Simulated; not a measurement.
# The substitutional impurity K_B in BP (F-43m) at charge +1, part 2 of 2

How does the lattice of BP (F-43m) respond to K_B at charge +1, and which states lie at the filling edge? The model is a cell of 54 host atoms with 1 B taken out and 1 K put in.

Plane-wave PAW DFT, r2SCAN; relaxation and single points of a defect supercell at fixed charge in a uniform background.

So far: Starting point; Geometry, r2SCAN.

## Step 2: Geometry, r2SCAN (continued)

Level of this step: plane-wave PAW DFT, r2SCAN; relaxation of all atoms of a defect supercell at fixed charge in a uniform background; PAW set soft_1.

Step by step:

```
step  energy less that of the first step (eV)  largest force component (eV/Å)
   1                                   0.0000                          8.0371
   2                                  -8.2845                          4.9018
   3                                 -12.5342                          2.2880
   4                                 -14.0944                          0.7970
   5                                 -14.3138                          0.1242
   6                                 -14.3328                          0.1473
   7                                 -14.3823                          0.2069
   8                                 -14.4050                          0.3163
   9                                 -14.4288                          0.2310
  10                                 -14.4404                          0.2015
  11                                 -14.4419                          0.1856
  12                                 -14.4476                          0.0154
  13                                 -14.4476                          0.0154
```

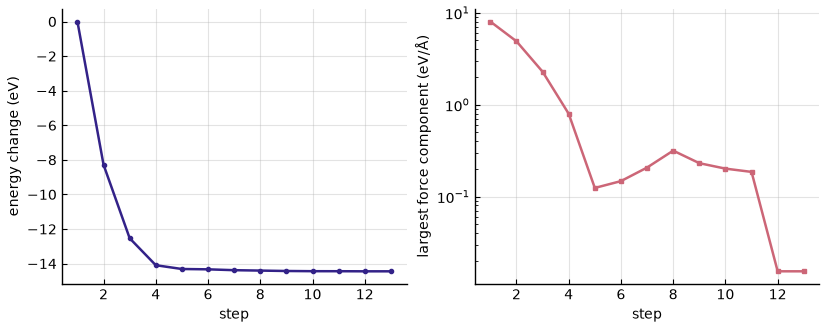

Energy and largest force along the relaxation.

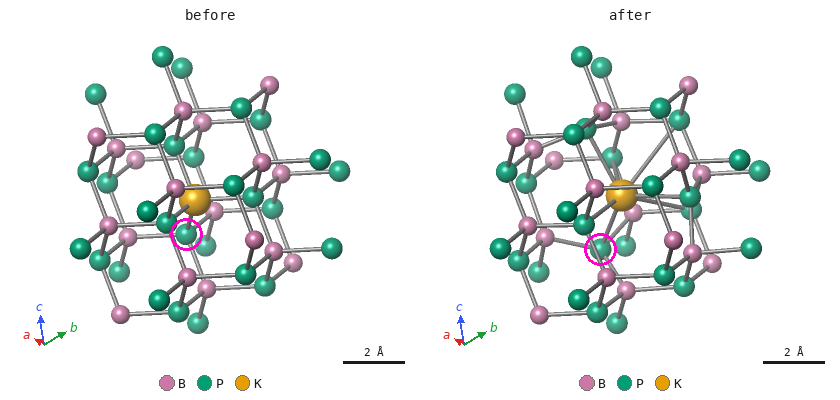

Before and after: the atoms that start within 5 Å of the centre. P22, which moves most, is ringed if it is among them.

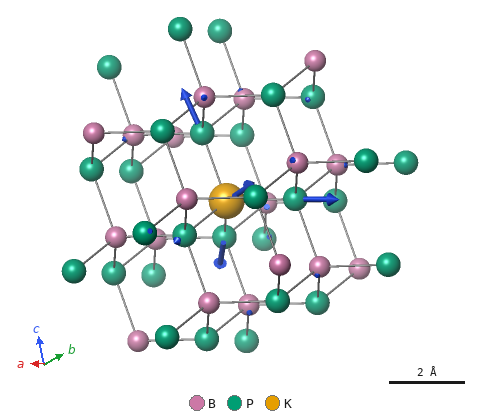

Displacements in the relaxation from the typed sites near the centre, exaggerated, the mean shift taken out; the longest in the cell stands for 0.77 Å.

The atoms that moved most (Å, from the sites as typed, ahead of the random displacement, the mean shift of all atoms taken out):

```csv
atom,dx,dy,dz,length
P22,-0.501,-0.411,-0.412,0.768
P24,0.336,0.426,-0.319,0.629
P28,0.332,-0.315,0.422,0.623
K47,0.266,-0.392,-0.398,0.619
P40,-0.076,0.083,0.083,0.140
B41,-0.037,0.066,-0.005,0.076
B43,0.008,0.035,0.066,0.075
B45,-0.037,-0.005,0.065,0.075
```

The largest force component ends at 0.0154 eV/Å, within the tolerance of 0.02 eV/Å. The energy fell by 14.45 eV, counted from the randomly displaced start.

Neighbours of K47 at the end:

```csv
atom,distance (Å)
P22,2.502
P24,2.525
P28,2.526
P40,2.716
B29,2.727
B25,2.807
B35,2.810
P6,3.186
P10,3.190
B41,3.215
B45,3.219
```

## Step 3: Single point

This run also reports how far each state near the gap is spread, and the spin density at the nuclei.

qp1_M1.point/input.yaml reads:

```yaml
crystal:
  checkpoint: "../qp1_M1.relax.run"
  host: checkpoint
total_charge: 1
basis:
  ecutwfc: 500
  xc_grid: 2
hamiltonian:
  xc: r2scan
  pseudopotentials: { kind: paw, paw: { folder: soft_1 } }
kpoints:
  mp_grid: { grid: [2, 2, 2], shift: [0.5, 0.5, 0.5] }
magnetization:
  spin_polarized: true
  initial_magnetization: 1
  spin_locking: { lock_magnetization: hard }
scf:
  occupations: { method: fixed }
  max_iter: 80
output:
  forces: true
  eigenvalues: true
  charged_corrections:
    epsilon: 9.31
    static_epsilon: 9.42
    defect_position: [0.666667, 0.333333, 0.666667]
  eigenstates: { localisation: true }
  populations: true
  efg: {}
checkpoint:
  read: "../qp1_M1.relax.run"
  write: "../qp1_M1.point.run"
  compress: false
  write_wavefunctions: false
  write_every: 100000
```

Started as:

```console
dft run input.yaml --threads 4 --pin off --max-ram 7536MiB --backend cpu --events-out ev --progress --plain --runs-dir out
```

Numbers of over 12 decimals in the logs are rounded to 6 here.

Output:

```text
[...]
crystal.checkpoint: the structure is that of <dir>, a `relax` run, at its step 13: its result, under r2scan at a charge of 1 e; 54 atoms read, 0 with a starting moment; crystal.structure_sha256 for this input is
[...]
Crystal: 54 atoms, lattice volume = 630.129 Å³
Basis set: ecut = 500 eV, 16049 PW (Γ), exchange–correlation on 144×144×144 points (8 copies of the dense FFT grid, shifted against one another)
Bands: 165, of which v1, the nominal top of the filled ones, is band 111 counted from 1 (110 counted from 0)
Symmetry: 1 space group operations
[...]
k-points: 4 of 8 (time reversal used)
[...]
Stability of the state it starts from, as read at its close in the collinear treatment: not read, because the mixer in use, unlike msr1, does not test its closes by its own steps (another_mixer); its run was given moments
Starting moments: Σ|m| = 1 μB on 54 of 54 sites; this step starts from the density that it was given
[...]
SCF iter   1: F=—  HF=-26137.451309 eV  |F-HF|=—  |Δ(HF+E_count)|=         —  Δρ=2.30e-7 (↑2.28e-7 ↓2.30e-7)  dr2=1.42e-9  dr2_τ=7.61e-12  dr2_m=1.73e-12  M=1.000 μB ∫|m|=1.088 μB  β_m=1.20  ethr=2.04e-12  ⟨swp⟩=3.1  Hψ=3094  notcnv=0
[...]
SCF iter   2: F=-26137.451309 eV  HF=-26137.451309 eV  |F-HF|=1.82e-11  |Δ(HF+E_count)|=  8.37e-11  Δρ=1.74e-7 (↑1.74e-7 ↓1.71e-7)  dr2=8.18e-10  dr2_τ=4.15e-12  dr2_m=2.85e-13  M=1.000 μB ∫|m|=1.088 μB  ethr=1.00e-12  ⟨swp⟩=1.8  Hψ=1358  notcnv=0
SCF 1 converged in 2 iterations: F = -26137.451309 eV  dr2 = 8.18e-10
[...]
this state was not tested for a lower state beside it, because the mixer in use, unlike msr1, does not test its closes by its own steps (another_mixer; see scf.mixing.algorithm and scf.lower_state_search)
SCF converged after 2 iterations
Magnetization: 1.0000 μB (111.0000 up, 110.0000 down)
Absolute magnetization: 1.0905 μB (∫|ρ↑−ρ↓|, with the PAW one-centre terms)
[...]
Per-site moments (μB) at R_I (Å): [(-0.000460402, 0.807828), (0.011437, 0.797594), (0.00035716, 0.808553), [... 51 left out ...]
Free energy (F): -26137.451309 eV
[...]
Internal energy: -26137.451309 eV  (E = F + TS)
E sigma→0 (E₀):  -26137.451309 eV
Fermi energy:    9.897768 (↑ 9.897768, ↓ 9.819501) eV
[...]
--- Forces (eV/Å), atoms counted from 1 ---
  atom   1  B      0.00062289     0.00097127     0.00034928
  atom   2  P     -0.01538474     0.00516845     0.00925606
  [... 2 atoms left out ...]
  atom   5  B     -0.00108494     0.00028324    -0.00115898
  [... 3 atoms left out ...]
  atom   9  B     -0.00399335     0.00249995     0.00672048
  [... 1 atom left out ...]
  atom  11  B      0.00293728    -0.00234218    -0.00176270
  [... 10 atoms left out ...]
  atom  22  P      0.00077571    -0.00012850     0.00403195
  [... 1 atom left out ...]
  atom  24  P      0.00054742     0.00303946    -0.00580341
  [... 3 atoms left out ...]
  atom  28  P     -0.00511111    -0.00148533     0.00788311
  [... 8 atoms left out ...]
  atom  37  B     -0.00274041    -0.00207441     0.00363849
  [... 2 atoms left out ...]
  atom  40  P      0.01406153    -0.00175738    -0.00735126
  [... 2 atoms left out ...]
  atom  43  B      0.00200963     0.00289644    -0.00202741
  [... 3 atoms left out ...]
  atom  47  K     -0.00504909     0.00079374     0.00117216
  [... 7 atoms left out ...]
  max |Σ_I F_I| component: 3.06e-3 eV/Å
--- PAW observables at the nuclei: V_zz in 10²¹ V/m², potentials from the cell's mean, atoms counted from 1 ---
  [... 8 lines on atoms farther from the defect left out ...]
  atom   5  B  V_zz =    -0.130896   η = 0.4709   by run symmetry: allowed
            electrostatic potential = -326.322928 V   contact ρ = 485.135340 e/Å³   contact ρ_s (e/Å³): all electrons +0.022804, valence +0.034560
  [... 6 lines on atoms farther from the defect left out ...]
  atom   9  B  V_zz =    -0.130671   η = 0.5527   by run symmetry: allowed
[...]
atom  11  B  V_zz =    -0.167091   η = 0.8700   by run symmetry: allowed
[...]
atom  22  P  V_zz =    -1.042744   η = 0.8394   by run symmetry: allowed
[...]
atom  24  P  V_zz =    +1.678987   η = 0.5827   by run symmetry: allowed
[...]
atom  28  P  V_zz =    +1.825989   η = 0.5830   by run symmetry: allowed
[...]
atom  37  B  V_zz =    -0.336014   η = 0.9949   by run symmetry: allowed
[...]
atom  40  P  V_zz =    -5.579844   η = 0.0455   by run symmetry: allowed
[...]
atom  43  B  V_zz =    -0.337689   η = 0.9223   by run symmetry: allowed
[...]
atom  47  K  V_zz =    -2.745206   η = 0.2043   by run symmetry: allowed
[...]
--- Charged-cell corrections in eV (Makov–Payne, q = +1.000 e, ε = 9.310 of the electrons, 9.420 with the ions) ---
[...]
E_corr1          = +0.260537  (monopole, q²α_M/2εL)
  F Makov-Payne    = n/a  (the rows are of the electrons' constant alone; dft place-levels tells what screens the charge)
[...]
--- Band table (eV; the first three rows and the last of 8) ---
[...]
[... further k-points left out ...]
--- Löwdin populations: 54 sites ---
  site symbol       q [e]    m [muB]
     0      B      3.6290    -0.0009
     1      P      4.2330     0.0139
  [... 2 atoms left out ...]
     4      B      3.6361     0.0158
  [... 3 atoms left out ...]
     8      B      3.6371     0.0176
  [... 1 atom left out ...]
    10      B      3.6478     0.0122
  [... 10 atoms left out ...]
    21      P      4.4924     0.1487
  [... 1 atom left out ...]
    23      P      4.4740     0.1276
  [... 3 atoms left out ...]
    27      P      4.4710     0.1055
  [... 8 atoms left out ...]
    36      B      3.6354     0.0063
  [... 2 atoms left out ...]
    39      P      4.6780     0.2199
  [... 2 atoms left out ...]
    42      B      3.6508     0.0301
  [... 3 atoms left out ...]
    46      K      8.1414     0.0083
  [... 7 atoms left out ...]
  spilling = 0.009162 (of n_electrons = 221.000000)
```

The job ended after 53 s (4 threads of Arm Neoverse V1, shared host; peak memory 3 GiB; 3.5 min of CPU time).

From eigenstates.tsv, first k-point; energies on the run's zero. The participation number counts the atoms that a state is spread over, of 54; bands count from 0.

| spin | band | energy (eV) | occupation | participation | largest share on | share |
| --- | --- | --- | --- | --- | --- | --- |
| down | 104 | 8.134 | 1.00 | 44.7 | B29 | 0.04 |
| down | 105 | 8.287 | 1.00 | 42.9 | B43 | 0.04 |
| down | 106 | 8.298 | 1.00 | 40.0 | P40 | 0.07 |
| down | 107 | 8.761 | 1.00 | 43.8 | P40 | 0.04 |
| down | 108 | 8.879 | 1.00 | 46.1 | P48 | 0.03 |
| down | 109 | 9.819 | 1.00 | 13.6 | P22 | 0.22 |
| down | 110 | 10.157 | 0.00 | 13.9 | P40 | 0.22 |
| down | 111 | 10.270 | 0.00 | 19.3 | P24 | 0.13 |
| down | 112 | 11.352 | 0.00 | 48.3 | P28 | 0.03 |
| down | 113 | 11.353 | 0.00 | 50.2 | P4 | 0.03 |
| down | 114 | 11.470 | 0.00 | 48.0 | P14 | 0.04 |
| up | 105 | 8.216 | 1.00 | 45.6 | P40 | 0.04 |
| up | 106 | 8.257 | 1.00 | 43.1 | B53 | 0.04 |
| up | 107 | 8.700 | 1.00 | 42.3 | P40 | 0.05 |
| up | 108 | 8.847 | 1.00 | 45.4 | P48 | 0.03 |
| up | 109 | 9.547 | 1.00 | 14.0 | P22 | 0.22 |
| up | 110 | 9.865 | 1.00 | 17.9 | P40 | 0.17 |
| up | 111 | 10.112 | 0.00 | 19.4 | P28 | 0.13 |
| up | 112 | 11.331 | 0.00 | 50.2 | P4 | 0.03 |
| up | 113 | 11.337 | 0.00 | 48.1 | B39 | 0.03 |
| up | 114 | 11.439 | 0.00 | 48.4 | P14 | 0.04 |
| up | 115 | 11.662 | 0.00 | 44.4 | P48 | 0.04 |

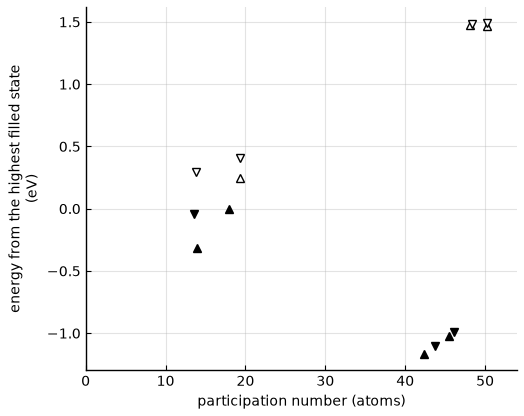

States next to the filling edge at the first k-point: energy against spread. Filled marks are occupied, open marks empty; triangles up and down are the spins.

Under r2SCAN at the first k-point of a 2×2×2 shifted mesh, the highest filled state is spin up, spread over 18 of 54 atoms, and the lowest empty one, 0.25 eV above it, is spin up, spread over 19 of 54 atoms.

Löwdin populations of the atoms near the centre, and their excess over far atoms of the same element, which can also hold differences between inequivalent host sites (the log counts sites from 0):

| atom | distance from the centre (Å) | electrons | excess |
| --- | --- | --- | --- |
| K47 | 0.62 | 8.141 | - |
| P40 | 2.10 | 4.678 | 0.419 |
| P24 | 2.59 | 4.474 | 0.215 |
| P28 | 2.59 | 4.471 | 0.212 |
| P22 | 2.73 | 4.492 | 0.233 |
| B11 | 3.20 | 3.648 | 0.018 |
| B5 | 3.20 | 3.636 | 0.007 |
| B9 | 3.20 | 3.637 | 0.008 |

The largest moments in the atoms' spheres: P40 0.07, P22 0.05, P24 0.04, P28 0.03, K47 0.03, B9 0.01 μB.

Contact couplings A = (2/3) μ0 ge μB gN μN ρs / (2S h), for each element's most abundant magnetic isotope:

```
atom  isotope  distance from the centre (Å)  contact spin density (e/Å³)  A (MHz)
 P22      31P                          2.73                        0.710    190.7
 P40      31P                          2.10                        0.530    142.3
 P24      31P                          2.59                        0.373    100.0
 P28      31P                          2.59                        0.289     77.5
 P32      31P                          4.94                        0.243     65.3
 P34      31P                          4.93                        0.171     46.0
 P20      31P                          4.94                        0.167     44.9
  P4      31P                          4.88                       0.0983     26.4
 P36      31P                          3.76                       0.0816     21.9
 P26      31P                          3.77                       0.0758     20.3
```

From the caveats of place-levels on the r2SCAN run of this state at a 2×2×2 shifted mesh, each cut to its opening words:

- charge +1 (1 μB): it parts from the run at its places by a charge that spreads by about 1.7 Å along one vector (1.4 Å or more is wide), by its potential at epsilon 9.31, taken [...]
- charge +1 (1 μB): its alignment with the host at atomic sites is doubtful: the mean over the far sites moves by -0.1440 eV from their farther parts to their nearer, more than [...]
- charge +1 (1 μB): the far atoms show a dipole or second moment of the defect's charge, for which the correction takes or leaves out 0.29 eV: further moments aren't read, and the [...]
- charge +1 (1 μB): flagged: stability check not made

## Step 4: Results

| Item | Value |
| --- | --- |
| charge | +1 |
| total moment | 1.00 μB, locked in the input |
| energy gained in the first finished relaxation of this state as set up | 14.45 eV, from the randomly displaced start |
| largest displacement from the ideal sites | 0.77 Å |
| neighbours of K47 | P 2.50, P 2.52, P 2.53, P 2.72, B 2.73, B 2.81, B 2.81 Å |
| move of K47 off its site | 0.62 Å |
| highest filled state at the first k-point | spin up, spread over 18 of 54 atoms |
| lowest empty state at the first k-point | 0.25 eV above it, spin up, spread over 19 of 54 atoms |

At charge +1 the cell relaxes by 14.45 eV from its start (a figure that depends in part on that start) in its first finished relaxation; after the last one (r2SCAN) atoms stand up to 0.77 Å from the ideal sites; at the first k-point the highest filled state is spread over 18 of 54 atoms and the lowest empty one lies 0.25 eV above it. place-levels (r2SCAN) holds charge +1 at 1 μB (lowest) and 3 μB (0.29 eV over the lowest), and puts (+1/0) at 0.48 eV above the valence top, with a gap of 1.41 eV. The energy fell by 14.448 eV from the randomly displaced start; against the sites as typed, P22 ends farthest off, by 0.77 Å, once the mean shift is taken out. K47 ends 0.62 Å from where it was put, so the defect's name tells the start alone. Against a neutral run at the same places, place-levels reads the difference in charge as wide (1.67 Å where it is widest against the cell, wide from 1.36 Å); the carrier so read can be that of either run. Under r2SCAN the spin or a carrier reads as spread out; as far as it is, those hyperfine couplings shrink as the cell grows and aren't those of a centre alone. What this leaves open: r2SCAN makes the gap too small and tends to spread out bound carriers.

[Logs are printed without paths, hosts, clocks, repeated set-up lines and the standing remarks that a program may print on its own settings, such as how far it seeks lower states.]

[Hosts, paths, dates, database ids (printed as entryN), source tags and the programs' standing remarks are cut or masked in the printed files.]

[A defect's name tells the site on which it was built; relaxed atoms can leave that site.]

[For some hosts the program warned that the k-mesh of the response run may be too coarse for force constants and the static dielectric constant; such warnings are not shown here.]
